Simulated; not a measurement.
Run report: C7H21N3Sn, geometry relaxation (part 1 of 3)

- system: C7H21N3Sn (SnMe(NMe2)3)
- method: RKS PBE-D4/def2-SVP

The geometry: GFN2-xTB start. Figures and captions count atoms from 1; the log counts them from 0 in places.

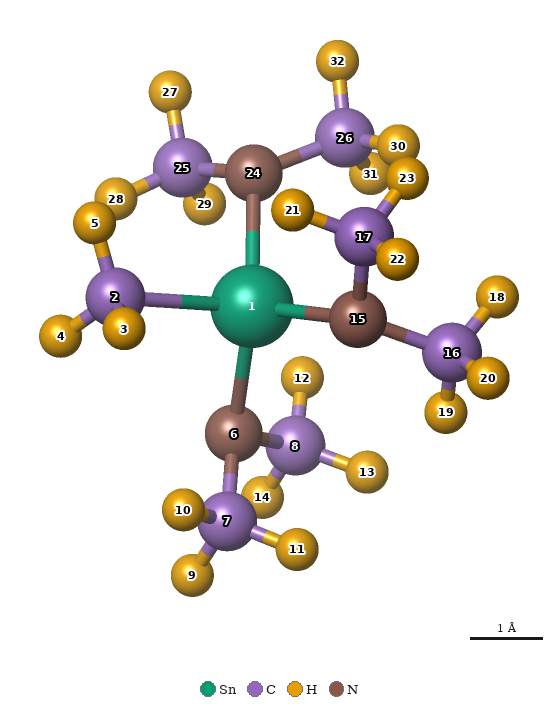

Fig. 1: The input geometry (ball-and-stick view, seen at a tilt; atoms are numbered from 1 in the order of the input). Sticks mark near contacts.

Summary

```json
{"quantity": "outcome", "value": "converged"}
{"quantity": "total energy", "value": "−17877.8707 eV"}
{"quantity": "mean-field energy", "value": "−17876.9575 eV"}
{"quantity": "dispersion energy", "value": "−0.9132 eV"}
{"quantity": "HOMO", "value": "−4.40 eV"}
{"quantity": "LUMO", "value": "−0.72 eV"}
{"quantity": "largest force (length of the vector) at the end", "value": "0.009 eV/Å"}
{"quantity": "dipole moment", "value": "0.66 D"}
{"quantity": "hardware", "value": "4 threads of Intel Xeon, 31 GiB of memory available, shared host"}
{"quantity": "wall time", "value": "98 s (CPU time 6.1 min)"}
{"quantity": "peak memory", "value": "0.55 GiB"}
```

Input
```yaml
crystal:
  periodic: [false, false, false]
  atoms:
    - {symbol: Sn, position_ang: [-0.001940, 0.000510, 0.519000]}
    - {symbol: C, position_ang: [-0.001720, -0.005330, 2.724380]}
    - {symbol: H, position_ang: [0.045550, 1.014070, 3.090560]}
    - {symbol: H, position_ang: [0.859180, -0.559050, 3.081560]}
    - {symbol: H, position_ang: [-0.909940, -0.477770, 3.081470]}
    - {symbol: N, position_ang: [2.073970, -0.359930, 0.033740]}
    - {symbol: C, position_ang: [2.969750, 0.699980, 0.423140]}
    - {symbol: C, position_ang: [2.385740, -0.830470, -1.293380]}
    - {symbol: H, position_ang: [3.981920, 0.290940, 0.487630]}
    - {symbol: H, position_ang: [2.686310, 1.075100, 1.403440]}
    - {symbol: H, position_ang: [2.986010, 1.535710, -0.286230]}
    - {symbol: H, position_ang: [1.669840, -1.595300, -1.589990]}
    - {symbol: H, position_ang: [2.393410, -0.033650, -2.048660]}
    - {symbol: H, position_ang: [3.381570, -1.283750, -1.276670]}
    - {symbol: N, position_ang: [-0.719680, 1.983860, 0.025710]}
    - {symbol: C, position_ang: [-0.498790, 2.463100, -1.316390]}
    - {symbol: C, position_ang: [-2.070210, 2.255410, 0.448860]}
    - {symbol: H, position_ang: [-1.218130, 2.066660, -2.045170]}
    - {symbol: H, position_ang: [0.509880, 2.207390, -1.637260]}
    - {symbol: H, position_ang: [-0.590760, 3.553420, -1.316310]}
    - {symbol: H, position_ang: [-2.233080, 1.838130, 1.439580]}
    - {symbol: H, position_ang: [-2.204780, 3.339410, 0.502970]}
    - {symbol: H, position_ang: [-2.827230, 1.853800, -0.235140]}
    - {symbol: N, position_ang: [-1.339500, -1.632860, 0.041860]}
    - {symbol: C, position_ang: [-0.826950, -2.937640, 0.376710]}
    - {symbol: C, position_ang: [-1.956860, -1.644980, -1.261400]}
    - {symbol: H, position_ang: [-1.670350, -3.627670, 0.469530]}
    - {symbol: H, position_ang: [-0.311430, -2.892570, 1.333040]}
    - {symbol: H, position_ang: [-0.141020, -3.340080, -0.378260]}
    - {symbol: H, position_ang: [-2.294520, -0.641910, -1.517350]}
    - {symbol: H, position_ang: [-1.294210, -2.013930, -2.055340]}
    - {symbol: H, position_ang: [-2.832040, -2.300600, -1.225630]}
basis:
  gaussian: {orbitals: def2-SVP}
hamiltonian: {xc: pbe, dispersion: d4}
scf: {lower_state_search: "off"}
output: {orbitals: {seedname: orbitals}}
relax: {f_tol: 0.03, max_steps: 70}
```

Launch command:
```bash
dft run in.yaml --threads 4 --pin off --events-out ev --progress --plain --max-ram 6963MiB
```

The program's output
```
Functional definition: PBE
  name "PBE"
  cite "Perdew, Burke & Ernzerhof, Phys. Rev. Lett. 77, 3865 (1996) doi:10.1103/PhysRevLett.77.3865"
  parent pbe
  parameter kappa = 0.804
  parameter beta = 0.06672455060314922
  exchange = pbe_x(kappa = kappa, mu = beta*pi^2/3)
  correlation = pbe_c(beta = beta)
these checks for a lower state are left out or cut short: stability, starts, cluster_reference, orbital_swaps, neighbouring_geometries, increment
3131 factors; their error is unknown
mean field evaluation 1: about -17838.8366 eV, gradient 1.2e2 eV
mean field evaluation 2: about -17752.7645 eV, gradient 2.1e2 eV
mean field evaluation 4: about -17875.7618 eV, gradient 1.9e1 eV
mean field evaluation 8: about -17876.5979 eV, gradient 5.7e-1 eV
mean field evaluation 16: about -17876.4524 eV, gradient 1.0e-2 eV
mean field -17876.45241788 eV, -656.9475092623 hartree, gradient 7.4e-6 eV, S^2 0.000000; 0 other end points of the search recorded, 0 dependent functions left out
the calculation of the forces begins
reference -17876.45246877 eV, -656.9475111326 hartree; 53, 53 occupied and 218, 218 virtual orbitals, 3131 factors
relax step   1: F+E_penalty+E_count = -17877.32951919 eV  Δ(F+E_penalty+E_count) = +0.000e0 eV  max|allowed force component| = 1.156e0 eV/Å  Δτ_max = 0.0000 Å  (23 SCF iters, accepted)
these checks for a lower state are left out or cut short: stability, starts, cluster_reference, orbital_swaps, neighbouring_geometries, increment
3131 factors; their error is unknown
mean field evaluation 32: about -17876.8674 eV, gradient 5.7e-3 eV
mean field -17876.86742853 eV, -656.9627606224 hartree, gradient 1.2e-6 eV, S^2 0.000000; 0 other end points of the search recorded, 0 dependent functions left out
[... from here on the field's lines of each further geometry are left out, up to the last ...]
relax step   2: F+E_penalty+E_count = -17877.76631148 eV  Δ(F+E_penalty+E_count) = -4.368e-1 eV  max|allowed force component| = 4.716e-1 eV/Å  Δτ_max = 0.1381 Å  (24 SCF iters, accepted)
relax step   3: F+E_penalty+E_count = -17877.83103299 eV  Δ(F+E_penalty+E_count) = -6.472e-2 eV  max|allowed force component| = 4.191e-1 eV/Å  Δτ_max = 0.1592 Å  (20 SCF iters, accepted)
relax step   4: F+E_penalty+E_count = -17877.85268979 eV  Δ(F+E_penalty+E_count) = -2.166e-2 eV  max|allowed force component| = 2.216e-1 eV/Å  Δτ_max = 0.0783 Å  (21 SCF iters, accepted)
relax step   5: F+E_penalty+E_count = -17877.85651578 eV  Δ(F+E_penalty+E_count) = -3.826e-3 eV  max|allowed force component| = 7.668e-2 eV/Å  Δτ_max = 0.0646 Å  (21 SCF iters, accepted)
relax step   6: F+E_penalty+E_count = -17877.86223725 eV  Δ(F+E_penalty+E_count) = -5.721e-3 eV  max|allowed force component| = 4.722e-2 eV/Å  Δτ_max = 0.0359 Å  (21 SCF iters, accepted)
relax step   7: F+E_penalty+E_count = -17877.86316927 eV  Δ(F+E_penalty+E_count) = -9.320e-4 eV  max|allowed force component| = 4.612e-2 eV/Å  Δτ_max = 0.0400 Å  (21 SCF iters, accepted)
relax step   8: F+E_penalty+E_count = -17877.86449372 eV  Δ(F+E_penalty+E_count) = -1.324e-3 eV  max|allowed force component| = 4.954e-2 eV/Å  Δτ_max = 0.0586 Å  (21 SCF iters, accepted)
relax step   9: F+E_penalty+E_count = -17877.86500398 eV  Δ(F+E_penalty+E_count) = -5.103e-4 eV  max|allowed force component| = 1.339e-1 eV/Å  Δτ_max = 0.0782 Å  (21 SCF iters, accepted)
relax step  10: F+E_penalty+E_count = -17877.86626917 eV  Δ(F+E_penalty+E_count) = -1.265e-3 eV  max|allowed force component| = 6.998e-2 eV/Å  Δτ_max = 0.0309 Å  (21 SCF iters, accepted)
relax step  11: F+E_penalty+E_count = -17877.86734481 eV  Δ(F+E_penalty+E_count) = -1.076e-3 eV  max|allowed force component| = 4.020e-2 eV/Å  Δτ_max = 0.0618 Å  (21 SCF iters, accepted)
relax step  12: F+E_penalty+E_count = -17877.86500880 eV  Δ(F+E_penalty+E_count) = +2.336e-3 eV  max|allowed force component| = 2.782e-1 eV/Å  Δτ_max = 0.1461 Å  (20 SCF iters, rejected (line search))
relax step  13: F+E_penalty+E_count = -17877.86649471 eV  Δ(F+E_penalty+E_count) = +8.501e-4 eV  max|allowed force component| = 1.163e-1 eV/Å  Δτ_max = 0.0497 Å  (21 SCF iters, rejected (line search))
relax step  14: F+E_penalty+E_count = -17877.86777960 eV  Δ(F+E_penalty+E_count) = -4.348e-4 eV  max|allowed force component| = 6.724e-3 eV/Å  Δτ_max = 0.0243 Å  (21 SCF iters, accepted)
relax step  15: F+E_penalty+E_count = -17877.86857281 eV  Δ(F+E_penalty+E_count) = -7.932e-4 eV  max|allowed force component| = 6.022e-2 eV/Å  Δτ_max = 0.0835 Å  (20 SCF iters, accepted)
relax step  16: F+E_penalty+E_count = -17877.86888493 eV  Δ(F+E_penalty+E_count) = -3.121e-4 eV  max|allowed force component| = 8.040e-2 eV/Å  Δτ_max = 0.0443 Å  (21 SCF iters, accepted)
relax step  17: F+E_penalty+E_count = -17877.86935602 eV  Δ(F+E_penalty+E_count) = -4.711e-4 eV  max|allowed force component| = 4.031e-2 eV/Å  Δτ_max = 0.0198 Å  (21 SCF iters, accepted)
relax step  18: F+E_penalty+E_count = -17877.86979627 eV  Δ(F+E_penalty+E_count) = -4.403e-4 eV  max|allowed force component| = 3.361e-2 eV/Å  Δτ_max = 0.0475 Å  (20 SCF iters, accepted)
relax step  19: F+E_penalty+E_count = -17877.86996942 eV  Δ(F+E_penalty+E_count) = -1.731e-4 eV  max|allowed force component| = 8.252e-2 eV/Å  Δτ_max = 0.0701 Å  (20 SCF iters, accepted)
relax step  20: F+E_penalty+E_count = -17877.87033371 eV  Δ(F+E_penalty+E_count) = -3.643e-4 eV  max|allowed force component| = 3.040e-2 eV/Å  Δτ_max = 0.0135 Å  (22 SCF iters, accepted)
relax step  21: F+E_penalty+E_count = -17877.87043679 eV  Δ(F+E_penalty+E_count) = -1.031e-4 eV  max|allowed force component| = 7.282e-3 eV/Å  Δτ_max = 0.0142 Å  (22 SCF iters, accepted)
relax step  22: F+E_penalty+E_count = -17877.87054854 eV  Δ(F+E_penalty+E_count) = -1.118e-4 eV  max|allowed force component| = 9.818e-3 eV/Å  Δτ_max = 0.0329 Å  (21 SCF iters, accepted)
the calculation of the forces begins
reference -17876.95747685 eV, -656.9660698373 hartree; 53, 53 occupied and 218, 218 virtual orbitals, 3131 factors
relax step  23: F+E_penalty+E_count = -17877.87053306 eV  Δ(F+E_penalty+E_count) = +1.548e-5 eV  max|allowed force component| = 4.513e-2 eV/Å  Δτ_max = 0.0459 Å  (20 SCF iters, rejected (line search))
these checks for a lower state are left out or cut short: stability, starts, cluster_reference, orbital_swaps, neighbouring_geometries, increment
3131 factors; their error is unknown
mean field -17876.95745477 eV, -656.9660690259 hartree, gradient 1.4e-6 eV, S^2 0.000000; 0 other end points of the search recorded, 0 dependent functions left out
the calculation of the forces begins
reference -17876.95750559 eV, -656.9660708934 hartree; 53, 53 occupied and 218, 218 virtual orbitals, 3131 factors
relax step  24: F+E_penalty+E_count = -17877.87060647 eV  Δ(F+E_penalty+E_count) = -5.793e-5 eV  max|allowed force component| = 8.135e-3 eV/Å  Δτ_max = 0.0224 Å  (21 SCF iters, accepted)
```

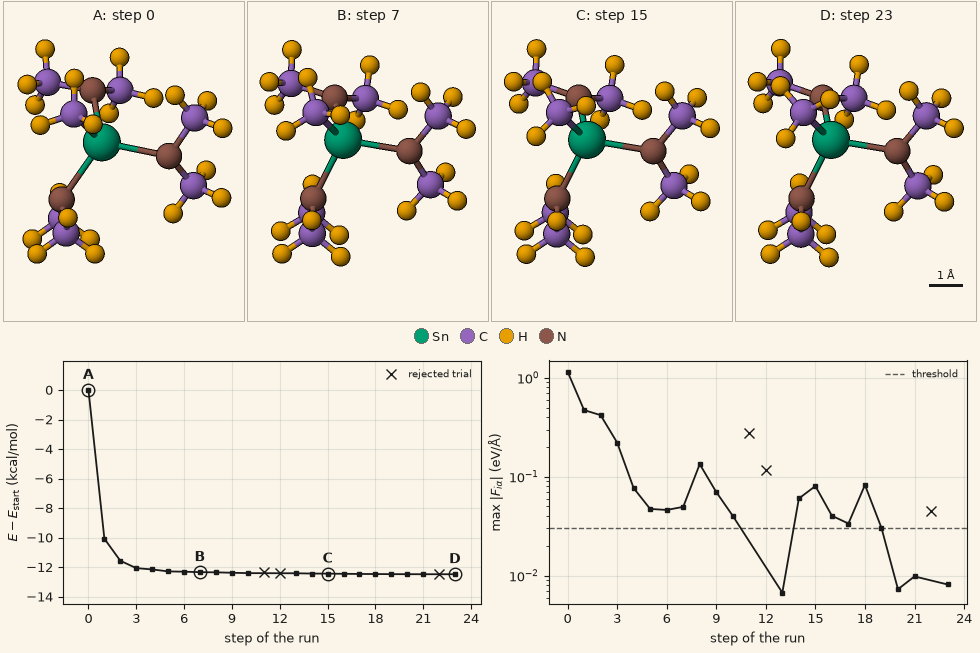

Fig. 2: Frames of the relaxation (ball-and-stick view, seen at a tilt) above the curves, on which the letters mark them (the first geometry is step 0 here and step 1 in the log).

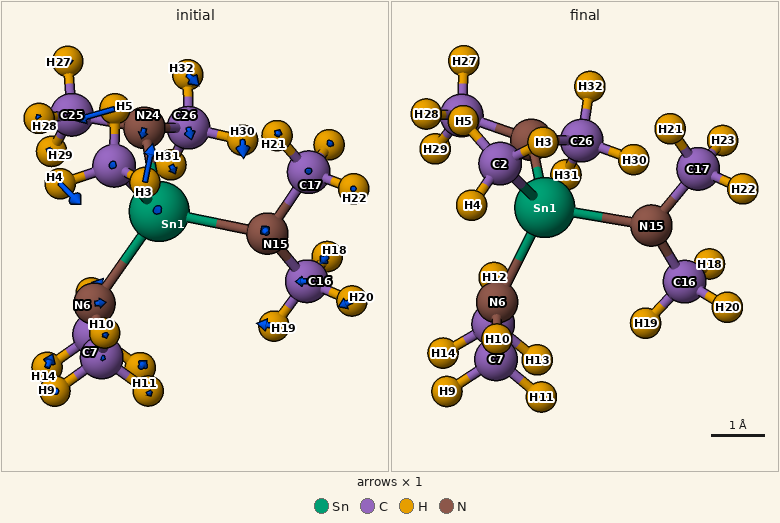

Fig. 3: Before (left) and after (right) the relaxation, at one scale (ball-and-stick view, seen at a tilt). The blue arrows give the displacements, at true length. The largest move after the best rigid fit is that of H5, 0.83 Å. Largest moves by element: H 0.83 Å, C 0.27 Å, N 0.25 Å, Sn 0.20 Å. Among the contacts that change: Sn1–N15 2.166 → 2.065 Å, Sn1–N24 2.164 → 2.065 Å, Sn1–C2 2.205 → 2.154 Å, C16–H18 1.098 → 1.123 Å. Among the angles that change: C2–Sn1–N6 102.9° → 110.8°, N15–Sn1–N24 115.8° → 108.1°, N6–Sn1–N15 114.8° → 108.1°. Over 23 geometry steps the energy falls by 12.5 kcal/mol. The largest force component goes from 1.2 to 0.0081 eV/Å. The line search rejected the trial steps at points 11, 12, 22 (counted from 0) and went back. (Atoms are counted from 1 in the order of the input.)

```
Total energy: -17877.87065729 eV, -656.9996285994 hartree
Atom 0 at     0.005934    -0.002490     0.721737 Å, force     0.000219    -0.000486     0.002052 eV/Å
Atom 1 at     0.021885    -0.009479     2.876004 Å, force    -0.000104     0.000310     0.006406 eV/Å
Atom 2 at    -0.675569     0.763205     3.251104 Å, force     0.004974    -0.006148    -0.002267 eV/Å
Atom 3 at     1.044789     0.208851     3.236839 Å, force    -0.008135    -0.001008    -0.002677 eV/Å
Atom 4 at    -0.295485    -1.003842     3.243025 Å, force     0.002974     0.007290    -0.002813 eV/Å
Atom 5 at     1.921497    -0.184272    -0.027337 Å, force     0.001126     0.001033    -0.000633 eV/Å
Atom 6 at     2.951097     0.755171     0.353181 Å, force    -0.000572    -0.000821     0.000162 eV/Å
Atom 7 at     2.122665    -0.807962    -1.316050 Å, force    -0.000060    -0.000325     0.000781 eV/Å
Atom 8 at     3.953554     0.261198     0.385158 Å, force     0.000094     0.000231    -0.000053 eV/Å
Atom 9 at     2.761293     1.164883     1.367954 Å, force    -0.000029    -0.000119    -0.000093 eV/Å
Atom 10 at     3.050154     1.630959    -0.341636 Å, force     0.000025     0.000046    -0.000105 eV/Å
Atom 11 at     1.297769    -1.516458    -1.536710 Å, force    -0.000059     0.000045     0.000114 eV/Å
Atom 12 at     2.178903    -0.082548    -2.170913 Å, force    -0.000102    -0.000058    -0.000144 eV/Å
Atom 13 at     3.074888    -1.393291    -1.334558 Å, force    -0.000216    -0.000122    -0.000355 eV/Å
Atom 14 at    -0.800451     1.755489    -0.001248 Å, force    -0.001320     0.000293    -0.000224 eV/Å
Atom 15 at    -0.370090     2.257858    -1.286783 Å, force     0.000369     0.000078     0.000551 eV/Å
Atom 16 at    -2.126077     2.172524     0.393983 Å, force     0.000844     0.000012     0.000148 eV/Å
Atom 17 at    -1.032649     1.954666    -2.140759 Å, force     0.000111    -0.000087    -0.000069 eV/Å
Atom 18 at     0.654306     1.900677    -1.519451 Å, force    -0.000040    -0.000032     0.000066 eV/Å
Atom 19 at    -0.339429     3.375329    -1.291411 Å, force     0.000177    -0.000130    -0.000240 eV/Å
Atom 20 at    -2.378844     1.790514     1.405827 Å, force     0.000068     0.000052    -0.000112 eV/Å
Atom 21 at    -2.199315     3.287173     0.440516 Å, force    -0.000218    -0.000031    -0.000053 eV/Å
Atom 22 at    -2.938948     1.829116    -0.299484 Å, force    -0.000039     0.000004    -0.000114 eV/Å
Atom 23 at    -1.120051    -1.571264    -0.009086 Å, force     0.000138    -0.001330    -0.001001 eV/Å
Atom 24 at    -0.819870    -2.932041     0.372334 Å, force    -0.000313     0.000775     0.000245 eV/Å
Atom 25 at    -1.778650    -1.436486    -1.289032 Å, force    -0.000055     0.000186     0.001190 eV/Å
Atom 26 at    -1.750079    -3.550463     0.419946 Å, force     0.000154    -0.000134    -0.000075 eV/Å
Atom 27 at    -0.355778    -2.970073     1.380708 Å, force    -0.000066     0.000102    -0.000096 eV/Å
Atom 28 at    -0.122469    -3.460308    -0.330586 Å, force     0.000045    -0.000051    -0.000099 eV/Å
Atom 29 at    -1.979307    -0.368060    -1.511111 Å, force     0.000056     0.000034     0.000087 eV/Å
Atom 30 at    -1.192050    -1.853375    -2.150584 Å, force    -0.000052     0.000167    -0.000256 eV/Å
Atom 31 at    -2.763630    -1.965202    -1.291578 Å, force     0.000007     0.000222    -0.000321 eV/Å
Dipole moment:     0.000934    -0.000495     0.136568 e Å
Checks for a lower state left out: stability, starts, cluster_reference, orbital_swaps, neighbouring_geometries, increment
```
